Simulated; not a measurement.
ReI₄

```xyz
5
Lattice="6.6429 0.0000 0.0000 0.0000 6.6429 0.0000 0.0000 0.0000 6.6429" Properties=species:S:1:pos:R:3 pbc="T T T"
Re    0.0000    0.0000    0.0000
I     1.4684    5.1745    5.1745
I     5.1745    1.4684    5.1745
I     5.1745    5.1745    1.4684
I     1.4684    1.4684    1.4684
```

Space group P-43m; a structure from a database of computed crystals, not necessarily the ambient phase; a generated structure, not necessarily the stable one; spin-polarised.

All numbers below come from DFT PBE, scalar-relativistic, plane waves, PAW.

Core electrons are frozen (PAW), and the valence fields are smoothed inside the atomic spheres.

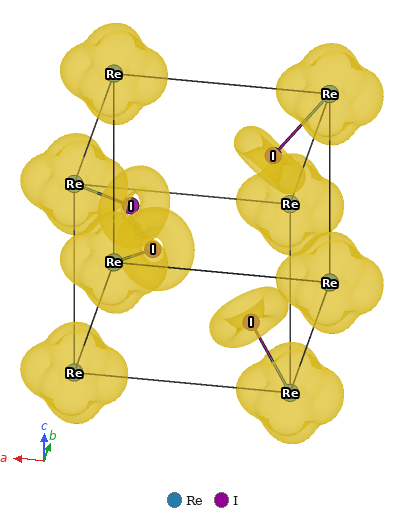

Figure 1. Isosurfaces of the spin density (up minus down) at +0.008 (yellow) and −0.008 e/Å³ (cyan), seen at an oblique angle. Sticks mark near contacts.

### Describe the spin distribution.

The spin density sits on Re: +0.5 μB in one cell of 5 atoms: parallel moments, as they must be, since the calculation's own cell holds one magnetic site. The cell of the calculation (5 atoms) carries 1.0 μB of net spin moment. Only one sign reaches the isovalue.

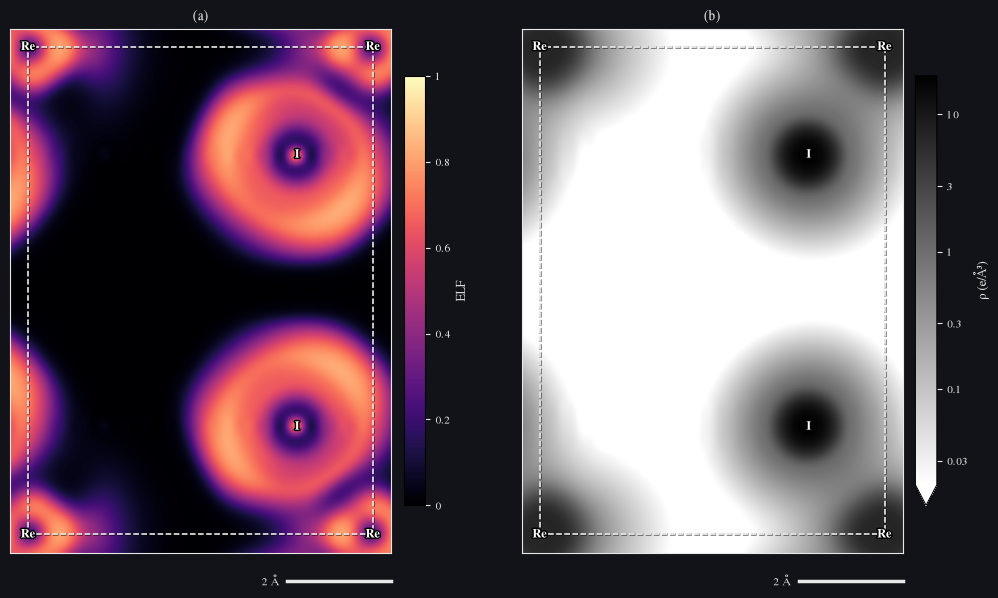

Figure 2. (a) electron localisation function; (b) valence electron density on the (101) plane of the conventional cell.

### Describe what can be read from this map.

- Atoms in the plane: Re and I.
- Re–I (2.54 Å): the density is about 0.64 e/Å³ at the midpoint; the ELF is about 0.55 at the midpoint.
- The density dies away to nearly zero in the voids.
- The features right at Re lie inside the PAW spheres, where the map follows smoothed inner orbitals and isn't to be read closely.

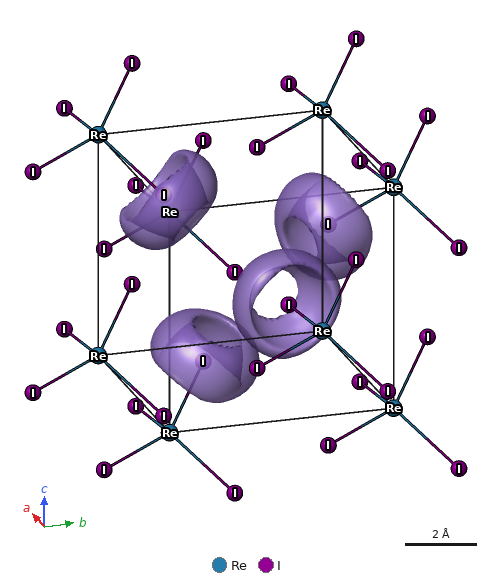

Figure 3. Isosurface of the electron localisation function at 0.75 (purple), seen at an oblique angle. Only the valence region is drawn (cores and ρ < 0.01 e/Å³ removed). Sticks mark near contacts.

### Identify the bonds, lone pairs and shells in this picture.

The surface consists of four rings or bowls of non-bonding electrons around I, counted in one cell of 5 atoms. Regions shared between cells count once.

### How much charge does the calculation move between the atoms?

Electrons move from Re towards I. Bader charges: Re +0.74 and I −0.18 e.

### Does the calculation make it a metal, or give it a gap?

It is metallic or semimetallic at this level of theory: no gap opens; semilocal functionals without U, or without the true magnetic order, often close the gap of such compounds.

Cost: the PBE single point behind this (5 atoms in its input) took 4.4 min of wall time on one thread of Intel Xeon Platinum 8375C (Ice Lake), with a peak memory of 1.4 GiB. Command: `dft run input.yaml --threads 1 --pin off --max-ram 2560MiB --backend cpu --events-out ev --progress --plain --runs-dir out`. The host was shared with other jobs. The program was a development build.
